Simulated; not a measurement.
Run report: Si, geometry relaxation

The run: geometry relaxation of Si (P-1, 2 atoms in the cell). Method and program: DFT LDA, scalar-relativistic, plane waves, PAW, no spin polarisation.

The structure derives from a Materials Project entry. It belongs to a series of runs on one base structure; here: cell sheared at random, sigma 0.01, atoms nudged by 0.01 A; relaxed back. Figures and captions count atoms from 1; the log counts them from 0 in places.

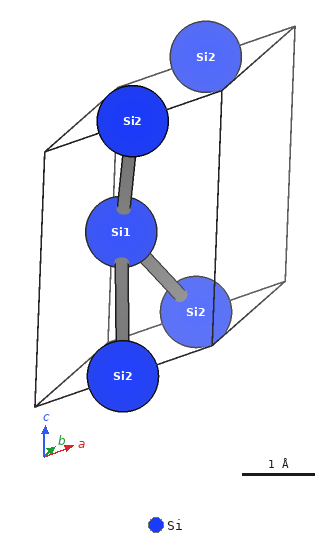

Fig. 1: The input geometry (ball-and-stick view of the reduced cell, seen slightly off an axis; atoms are numbered from 1 in the order of the input). An atom can appear more than once, as a periodic image.

## Input file
```yaml
crystal:
  lattice:
    - [-2.3742725767, 2.382020651, 1.3028583253]
    - [2.3767518971, -2.3905602315, 1.3229698823]
    - [2.3634022416, 2.3796898965, -1.3184446585]
  atoms:
    - { symbol: Si, position: [0.2501109489, 0.750263876, 0.4945334837] }
    - { symbol: Si, position: [0.4998890511, 0.499736124, 0.0054665163] }
basis:
  ecutwfc: 420
kpoints:
  mp_grid: { grid: [14, 14, 14] }
hamiltonian:
  xc: lda
scf:
  occupations: { method: gaussian, width: 0.15 }
output:
  forces: true
  stress: true
  eigenvalues: true
  write_density: true
  write_potential: true
  elf: true
  volumetric_format: npy
relax:
  adjacent_minimum: "off"
  f_tol: 0.01
  max_steps: 80
  cell: { stress_tol: 0.1 }
```

Launch command:
```bash
dft run input.yaml --threads 2 --pin off --max-ram 5120MiB --backend cpu --events-out ev --progress --plain --runs-dir out
```

## Log
```
Engine: dft, x86_64-unknown-linux-gnu
Pseudopotentials: kind: paw
Pseudopotential: Si, paw, valence charge 4, recommended cutoff 420 eV (normal), Si.paw
Functional definition: SPW92
  exchange = slater_x
  correlation = pw_c
Crystal: 2 atoms, lattice volume = 29.634 Å³
Basis set: ecut = 420 eV, 563 PW (Γ)
Bands: 8, of which v1, the nominal top of the filled ones, is band 4 counted from 1 (3 counted from 0)
Symmetry: 2 space group operations
Space group: P-1 (ITA 2), of the structure as read, at distance tolerance 3.1e-5 Å
k-points: 1376 of 2744
Non-local potential: Si, projectors of the file, l = 0: 2, l = 1: 2, l = 2: 2
PAW form: soft (Blöchl's): semilocal exchange-correlation on the pseudo side does not see the compensation charge
PAW frozen core: Si, regenerated for the run's functional, and the local potential with it (the file was generated under x = pbe(κ = 0.804, μ = 0.2195149727645171), c = pbe(β = 0.06672455060314922))
PAW one-centre angular grid: Si, 110 points (default); XC on 64 Gauss nodes
Initial density: superposition of atomic densities (neutral atoms: chi_scale 0, normalization atom), corrected by the library's trained network
Initial wavefunctions: pseudopotential atomic-orbital guess
Functional: x = slater, c = lda
SCF iter   1: F=—  HF=-1216.880923 eV  |F-HF|=—  |Δ(HF+E_count)|=         —  Δρ=4.82e-3  dr2=5.54e-3  ethr=1.77e-3  ⟨swp⟩=5.0  Hψ=87051  notcnv=0
preconditioner: auto → none  [metal: Δε(μ)=0.004 eV  Ē_g=10.231 eV  σ=0.150 eV  W_gap=0.01  n_scr=4 (ndim 8)  ℏωp=19.3 eV  f_vac=0.000  D(μ)=0.80/eV (n_scr^D=4)  sad-step TF]
SCF iter   2: F=—  HF=-1216.879236 eV  |F-HF|=—  |Δ(HF+E_count)|=   1.69e-3  Δρ=2.82e-3  dr2=1.99e-3  ethr=6.92e-5  ⟨swp⟩=1.0  Hψ=22034  notcnv=0
SCF iter   3: F=—  HF=-1216.878381 eV  |F-HF|=—  |Δ(HF+E_count)|=   8.54e-4  Δρ=1.45e-4  dr2=6.85e-6  ethr=2.48e-5  ⟨swp⟩=2.0  Hψ=16381  notcnv=0
SCF iter   4: F=—  HF=-1216.878378 eV  |F-HF|=—  |Δ(HF+E_count)|=   2.91e-6  Δρ=6.12e-5  dr2=2.29e-6  ethr=8.56e-8  ⟨swp⟩=2.2  Hψ=16413  notcnv=0
iter 5 did not close the SCF: its close was put off for the readings that it lacked (scf_convergence_deferred on its scf_iter line)
SCF iter   5: F=-1216.878377 eV  HF=-1216.878377 eV  |F-HF|=1.77e-8  |Δ(HF+E_count)|=   8.74e-7  Δρ=1.01e-5  dr2=3.26e-8  ethr=2.87e-8  ⟨swp⟩=2.2  Hψ=15450  notcnv=0
SCF iter   6: F=-1216.878377 eV  HF=-1216.878377 eV  |F-HF|=1.36e-11  |Δ(HF+E_count)|=   1.14e-8  Δρ=2.11e-6  dr2=1.03e-9  ethr=4.07e-10  ⟨swp⟩=5.5  Hψ=58393  notcnv=0
SCF 1 converged in 6 iterations: F = -1216.878377 eV  dr2 = 1.03e-9
  greatest PAW one-centre occupation: 0.661 electrons in one spin orbital (limit 2), on the Si atom at site 1 (counted from 0), in its partial waves of l = 0
relax step   1: F+E_penalty+E_count = -1216.87837726 eV  Δ(F+E_penalty+E_count) = +0.000e0 eV  max|allowed force component| = 1.592e-1 eV/Å  Δτ_max = 0.0000 Å  P = +0.084 GPa  Ω = 29.634 Å³  (6 SCF iters, dr2 threshold 1.00e-7 eV, accepted)
Crystal: 2 atoms, lattice volume = 29.629 Å³
Basis set: ecut = 420 eV, 565 PW (Γ)
Initial density: handed on by an earlier stage of this run
Initial wavefunctions: those handed on with the density
iter 1 solved again at ethr=5.58e-6 eV; its pass at ethr=3.10e-3 eV (dr2=4.47e-4 eV) is discarded
SCF iter   1: F=—  HF=-1216.881534 eV  |F-HF|=—  |Δ(HF+E_count)|=         —  Δρ=1.07e-3  dr2=4.77e-4  ethr=5.58e-6  ⟨swp⟩=2.3  Hψ=92736  notcnv=0
preconditioner: auto → none  [metal: Δε(μ)=0.004 eV  Ē_g=10.234 eV  σ=0.150 eV  W_gap=0.02  n_scr=4 (ndim 8)  ℏωp=19.3 eV  f_vac=0.000  D(μ)=0.80/eV (n_scr^D=4)]
SCF iter   2: F=—  HF=-1216.881378 eV  |F-HF|=—  |Δ(HF+E_count)|=   1.55e-4  Δρ=3.31e-4  dr2=2.06e-5  ethr=5.58e-6  ⟨swp⟩=2.2  Hψ=15509  notcnv=0
SCF iter   3: F=—  HF=-1216.881375 eV  |F-HF|=—  |Δ(HF+E_count)|=   2.91e-6  Δρ=1.40e-4  dr2=3.33e-6  ethr=2.57e-7  ⟨swp⟩=1.1  Hψ=11101  notcnv=0
SCF iter   4: F=-1216.881375 eV  HF=-1216.881375 eV  |F-HF|=8.47e-10  |Δ(HF+E_count)|=   3.63e-7  Δρ=9.02e-6  dr2=1.38e-8  ethr=2.50e-9  ⟨swp⟩=7.0  Hψ=61600  notcnv=0
SCF 2 converged in 4 iterations: F = -1216.881375 eV  dr2 = 1.38e-8
relax step   2: F+E_penalty+E_count = -1216.88137479 eV  Δ(F+E_penalty+E_count) = -2.998e-3 eV  max|allowed force component| = 9.588e-2 eV/Å  Δτ_max = 0.0073 Å  P = +0.048 GPa  Ω = 29.629 Å³  energy of the carried Pulay correction = +1.197e-6 eV  (4 SCF iters, dr2 threshold 2.00e-7 eV, accepted)
Basis set: ecut = 420 eV, 561 PW (Γ)
iter 1 solved again at ethr=1.72e-5 eV; its pass at ethr=3.10e-3 eV (dr2=1.38e-3 eV) is discarded
SCF iter   1: F=—  HF=-1216.883943 eV  |F-HF|=—  |Δ(HF+E_count)|=         —  Δρ=1.81e-3  dr2=1.49e-3  ethr=1.72e-5  ⟨swp⟩=2.0  Hψ=93397  notcnv=0
preconditioner: auto → none  [metal: Δε(μ)=0.002 eV  Ē_g=10.233 eV  σ=0.150 eV  W_gap=0.01  n_scr=4 (ndim 8)  ℏωp=19.3 eV  f_vac=0.000  D(μ)=0.80/eV (n_scr^D=4)]
SCF iter   2: F=—  HF=-1216.883433 eV  |F-HF|=—  |Δ(HF+E_count)|=   5.10e-4  Δρ=4.84e-4  dr2=4.58e-5  ethr=1.72e-5  ⟨swp⟩=2.2  Hψ=15548  notcnv=0
SCF iter   3: F=—  HF=-1216.883424 eV  |F-HF|=—  |Δ(HF+E_count)|=   8.79e-6  Δρ=2.09e-4  dr2=7.33e-6  ethr=5.73e-7  ⟨swp⟩=1.1  Hψ=11181  notcnv=0
SCF iter   4: F=-1216.883423 eV  HF=-1216.883423 eV  |F-HF|=2.27e-9  |Δ(HF+E_count)|=   1.02e-6  Δρ=1.70e-5  dr2=4.57e-8  ethr=2.50e-9  ⟨swp⟩=7.5  Hψ=69287  notcnv=0
SCF 3 converged in 4 iterations: F = -1216.883423 eV  dr2 = 4.57e-8
relax step   3: F+E_penalty+E_count = -1216.88342289 eV  Δ(F+E_penalty+E_count) = -2.048e-3 eV  max|allowed force component| = 2.810e-3 eV/Å  Δτ_max = 0.0113 Å  P = +0.025 GPa  Ω = 29.629 Å³  energy of the carried Pulay correction = +1.267e-6 eV  (4 SCF iters, dr2 threshold 2.00e-7 eV, accepted)
Crystal: 2 atoms, lattice volume = 29.631 Å³
Basis set: ecut = 420 eV, 557 PW (Γ)
iter 1 solved again at ethr=5.13e-8 eV; its pass at ethr=3.10e-3 eV (dr2=4.10e-6 eV) is discarded
SCF iter   1: F=—  HF=-1216.883434 eV  |F-HF|=—  |Δ(HF+E_count)|=         —  Δρ=1.40e-4  dr2=4.11e-6  ethr=5.13e-8  ⟨swp⟩=2.2  Hψ=92884  notcnv=0
preconditioner: auto → none  [metal: Δε(μ)=0.018 eV  Ē_g=10.232 eV  σ=0.150 eV  W_gap=0.07  n_scr=4 (ndim 8)  ℏωp=19.3 eV  f_vac=0.000  D(μ)=0.80/eV (n_scr^D=4)]
SCF iter   2: F=—  HF=-1216.883434 eV  |F-HF|=—  |Δ(HF+E_count)|=   6.62e-7  Δρ=6.26e-5  dr2=6.58e-7  ethr=5.13e-8  ⟨swp⟩=1.0  Hψ=11018  notcnv=0
SCF iter   3: F=-1216.883434 eV  HF=-1216.883434 eV  |F-HF|=8.67e-9  |Δ(HF+E_count)|=   2.87e-8  Δρ=9.67e-6  dr2=2.35e-8  ethr=3.92e-10  ⟨swp⟩=6.3  Hψ=58239  notcnv=0
SCF 4 converged in 3 iterations: F = -1216.883434 eV  dr2 = 2.35e-8
relax step   4: F+E_penalty+E_count = -1216.88343379 eV  Δ(F+E_penalty+E_count) = -1.090e-5 eV  max|allowed force component| = 3.298e-4 eV/Å  Δτ_max = 0.0032 Å  P = +0.014 GPa  Ω = 29.631 Å³  energy of the carried Pulay correction = +5.740e-7 eV  (3 SCF iters, dr2 threshold 3.14e-8 eV, accepted)
Initial wavefunctions: pseudopotential atomic-orbital guess (no wavefunctions were taken with the density)
iter 1 solved again at ethr=1.71e-8 eV; its pass at ethr=3.10e-3 eV (dr2=1.37e-6 eV) is discarded
SCF iter   1: F=—  HF=-1216.883436 eV  |F-HF|=—  |Δ(HF+E_count)|=         —  Δρ=1.13e-5  dr2=2.42e-8  ethr=1.71e-8  ⟨swp⟩=3.1  Hψ=121396  notcnv=0
SCF iter   2: F=—  HF=-1216.883436 eV  |F-HF|=—  |Δ(HF+E_count)|=   1.06e-9  Δρ=5.28e-6  dr2=2.92e-9  ethr=3.03e-10  ⟨swp⟩=2.0  Hψ=15144  notcnv=0
SCF iter   3: F=—  HF=-1216.883436 eV  |F-HF|=—  |Δ(HF+E_count)|=   1.31e-9  Δρ=1.80e-6  dr2=3.58e-10  ethr=3.65e-11  ⟨swp⟩=1.0  Hψ=11008  notcnv=0
SCF iter   4: F=-1216.883436 eV  HF=-1216.883436 eV  |F-HF|=9.09e-13  |Δ(HF+E_count)|=  1.65e-10  Δρ=3.42e-8  dr2=1.44e-13  ethr=1.00e-12  ⟨swp⟩=5.3  Hψ=41559  notcnv=0
SCF 5 converged in 4 iterations: F = -1216.883436 eV  dr2 = 1.44e-13
relax step   5: F+E_penalty+E_count = -1216.88343622 eV  Δ(F+E_penalty+E_count) = -2.430e-6 eV  max|allowed force component| = 3.177e-4 eV/Å  Δτ_max = 0.0000 Å  P = +0.014 GPa  Ω = 29.631 Å³  stress off target by 2.16e-2 GPa  SCF on the basis re-selected at this cell (its energy is not comparable with the rows above)  (4 SCF iters)
```

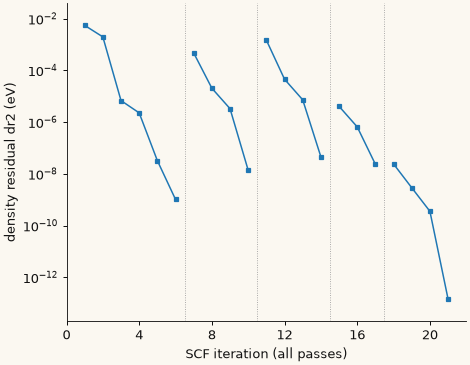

Fig. 2: Convergence of the self-consistent field: density residual dr2 against the SCF iteration. The dotted lines part the SCF passes of the relaxation: geometry steps, rejected trials and re-solves on a re-selected basis. The 5 passes take 3 to 6 iterations each, 21 in all.

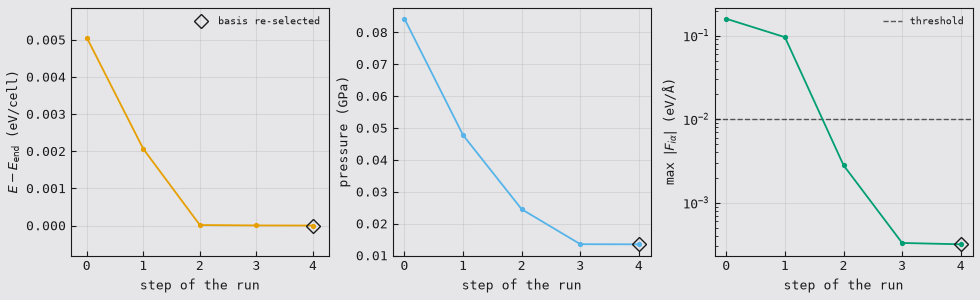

Fig. 3: Progress of the relaxation, step by step (the first geometry is step 0 here and step 1 in the log).

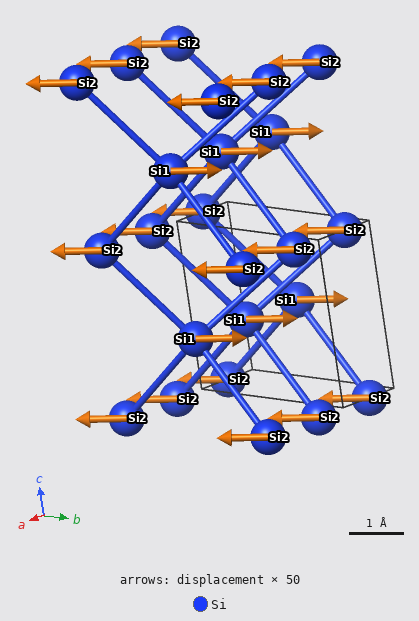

Fig. 4: The starting structure with the displacements (without the part carried along by the change of the cell) as orange arrows, magnified 50 times (ball-and-stick view of the reduced cell, repeated 3 × 1 × 2, seen slightly off an axis). Over 3 geometry steps the energy falls by 5.1 meV per cell of the calculation. Largest force component: 0.16 eV/Å at the start, 0.00032 eV/Å at the end. The pressure goes from 0.08 to 0.01 GPa. The largest moves relative to the cell, 0.019 Å, are those of Si1 and Si2. The drawn cell changes at constant volume: a 2.626 → 2.631 Å (+0.2 %), b 3.596 → 3.605 Å (+0.3 %), c 3.607 → 3.605 Å (−0.1 %), β 69.0° → 68.6°, γ 68.8° → 68.6°. Distances before and after: Si1–Si2 2.504 → 2.463 Å. The space group (tolerance 0.01 Å) goes from P-1 (No. 2) to I4_1/amd (No. 141). A last SCF at the same geometry on a re-selected plane-wave basis shifts the energy by next to nothing (0.0 meV per cell of the calculation). (Atoms are counted from 1 in the order of the input.)

```
basis re-selected at this cell: Δ(F+E_penalty+E_count) = -2.430e-6 eV, ΔP = -0.000 GPa vs the last step (what re-selecting the basis moved, of the pressure what is left beyond the Pulay correction that the steps carried, after the strain that the cell walked since its last selection, with what the two solves' SCF thresholds leave and, on support functions, any second-order correction that the steps lacked; it is no measure of the basis error at this ecutwfc). This SCF's stress stands 2.16e-2 GPa from its target on what of the cell is left free (relax.cell.stress_tol is 1.00e-1 GPa) and its largest allowed force component is 3.18e-4 eV/Å (relax.f_tol is 1.00e-2 eV/Å): within both
SCF converged after 4 iterations
Free energy (F): -1216.883436 eV
Harris-Foulkes:  -1216.883436 eV  (|F-HF|=9.09e-13)
Internal energy: -1216.874382 eV  (E = F + TS)
E sigma→0 (E₀):  -1216.878909 eV
Entropy (-TS):   -0.009054 eV (-4.527 meV/atom)
Fermi energy:    9.860913 eV
--- Per-component energies (eV) ---
  E_band       = 34.699976
  E_kinetic    = 83.450863
  E_local      = -4.951881  (includes V_loc(G=0)·N_el)
  E_nonlocal   = 53.410099
  E_hartree    = 2.357019
  E_xc         = -111.540741
  E_vxc        = -96.734644  (∫ρ·V_xc dr)
  E_paw        = -971.663005  (= ΣΔE_a)
  E_vpaw       = -5.188512  (= ΣTr[D̂ρ^β])
  E_aug_tail   = 0.000012  (compensation charges beyond the density's cutoff)
  E_ewald      = -268.105411
  E_core_change = 0.168661  (= ΣΔE_core)
  E_smearing   = -0.009054  (= −TS)
  E_closure    = 0.000000  (closes the sum)
  Σ components = -1216.883436   (vs F -1216.883436, Δ=0.00e0)
--- Forces (eV/Å), atoms counted from 1 ---
  atom   1  Si    -0.00009025     0.00006822    -0.00031770
  atom   2  Si     0.00009025    -0.00006822     0.00031770
  max |Σ_I F_I| component: 0.00e0 eV/Å
--- Stress (GPa, compression-positive) ---
        0.016416       0.002001      -0.003048
        0.002001       0.005616      -0.003287
       -0.003048      -0.003287       0.018521
  P = ⅓ Tr σ = 0.0135 GPa (0.135 kbar)
--- Band table (eV; the first three rows and the last of 1376) ---
  k-point 0: bands = ["-4.0911", "7.3438", "7.3493", "7.9229", "11.3694", "17.4697", "18.8760", "18.8910"]
  k-point 1: bands = ["-4.0261", "6.2653", "7.4049", "8.7272", "11.8102", "16.6908", "18.4373", "19.0886"]
  k-point 2: bands = ["-3.8314", "4.8813", "7.5806", "9.3895", "13.0178", "15.4713", "17.5089", "18.8965"]
  k-point 1375: bands = ["1.4992", "1.5095", "2.9535", "2.9561", "15.6210", "15.6297", "22.9801", "22.9865"]
--- Relaxed structure (4 steps of the walk, 4 accepted, 1 SCFs on fresh bases) ---
  F+E_penalty+E_count = -1216.88343622 eV   max|allowed force component| = 3.177e-4 eV/Å   (the final SCF, on the basis selected at the relaxed cell)
  cell:  # Å, volume = 29.6314 Å³
    - [-2.3738222789577734, 2.3726155231170827, 1.3152707265452852]
    - [2.373874602372735, -2.3724944782914985, 1.3153792830185593]
    - [2.3737658284605807, 2.3724446812283793, -1.3152347045317538]
  atoms:
    - { symbol: Si, position: [0.250480652327699, 0.7504859842928631, 0.5000003278769796] }
    - { symbol: Si, position: [0.49951934767230083, 0.4995140157071369, -3.278769797224254e-7] }
```

## Trajectory as extended XYZ (Å, eV, eV/Å), 5 frames, from step=1 to step=5
```
2
Lattice="-2.3743 2.3820 1.3029 2.3768 -2.3906 1.3230 2.3634 2.3797 -1.3184" Properties=species:S:1:pos:R:3:forces:R:3 step=1 energy=-1216.87838 pressure_GPa=0.08
Si    2.3581   -0.0209    0.6664    0.1592   0.1461  -0.0284
Si    0.0138    0.0091    1.3052   -0.1592  -0.1461   0.0284
2
Lattice="-2.3642 2.3692 1.3062 2.3682 -2.3736 1.3216 2.3754 2.3847 -1.3144" Properties=species:S:1:pos:R:3:forces:R:3 step=2 energy=-1216.88137 pressure_GPa=0.05
Si    2.3656   -0.0043    0.6669    0.0890   0.0959  -0.0185
Si    0.0091    0.0065    1.3076   -0.0890  -0.0959   0.0185
2
Lattice="-2.3761 2.3710 1.3160 2.3766 -2.3697 1.3148 2.3754 2.3690 -1.3139" Properties=species:S:1:pos:R:3:forces:R:3 step=3 energy=-1216.88342 pressure_GPa=0.02
Si    2.3764   -0.0004    0.6626   -0.0028   0.0025   0.0011
Si    0.0000    0.0010    1.3109    0.0028  -0.0025  -0.0011
2
Lattice="-2.3738 2.3726 1.3153 2.3739 -2.3725 1.3154 2.3738 2.3724 -1.3152" Properties=species:S:1:pos:R:3:forces:R:3 step=4 energy=-1216.88343 pressure_GPa=0.01
Si    2.3738    0.0000    0.6590   -0.0002   0.0000  -0.0003
Si    0.0000    0.0001    1.3141    0.0002   0.0000   0.0003
2
Lattice="-2.3738 2.3726 1.3153 2.3739 -2.3725 1.3154 2.3738 2.3724 -1.3152" Properties=species:S:1:pos:R:3:forces:R:3 step=5 energy=-1216.88344 pressure_GPa=0.01
Si    2.3738    0.0000    0.6590   -0.0001   0.0001  -0.0003
Si    0.0000    0.0001    1.3141    0.0001  -0.0001   0.0003
```

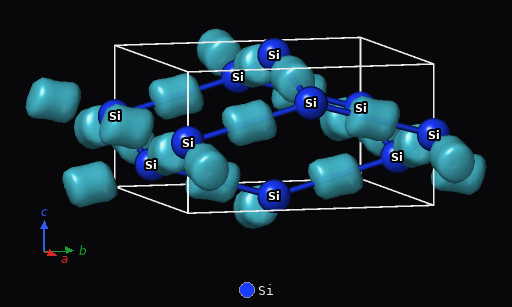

Fig. 5: Isosurface of the ELF at 0.8 (cyan), seen slightly off an axis. Only the valence region is drawn (cores and ρ < 0.01 e/Å³ removed). Sticks mark near contacts. The outline is the cell set on symmetry axes. Core electrons are frozen (PAW), so the fields are smoothed inside the atomic spheres.

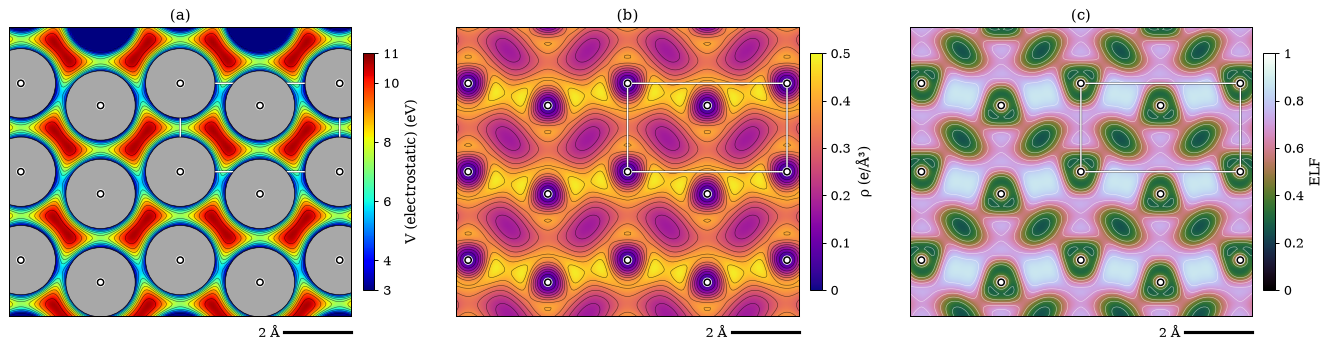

Fig. 6: (a) electrostatic potential energy of an electron; (b) valence charge density (pseudo); (c) electron localisation function on the (100) plane of the conventional cell. Circles mark the nuclei in the plane (Si). Grey discs, where drawn, cover atomic cores. The section cuts through Si sites. Si–Si (2.46 Å): ρ at the midpoint is about 0.45 e/Å³, a local maximum along the line; the ELF peaks at about 0.85 between the atoms (a covalent bond). Away from the nuclei the density in this plane falls to 0.17 e/Å³ at its lowest. Outside the cores the potential energy rises away from the atoms and is highest about 1.6 Å from the nearest atoms; outside the discs it spans about 7 eV, and its zero is arbitrary.

## Key numbers

| quantity | value |
| --- | --- |
| outcome | converged |
| space group (tolerance 0.01 Å) | P-1 (2) → I4₁/amd (141) |
| electrons treated | 8 |
| free energy | −1216.8834 eV |
| Fermi energy | 9.861 eV |
| gap on the k-point mesh | none (metallic) |
| pressure | 0.01 GPa |
| final volume | 29.63 Å³ |
| largest force (length of the vector) at the end | under 0.001 eV/Å |
| final cell | a = 3.605 Å, b = 3.605 Å, c = 3.605 Å, α = 97.62°, β = 97.68°, γ = 137.20° |
| hardware | 2 threads of Oxide Virtual Turin-like (Zen 5), 32 GiB of memory available, shared host |
| wall time | 48 s (CPU time 92 s) |
| peak memory | 0.76 GiB |
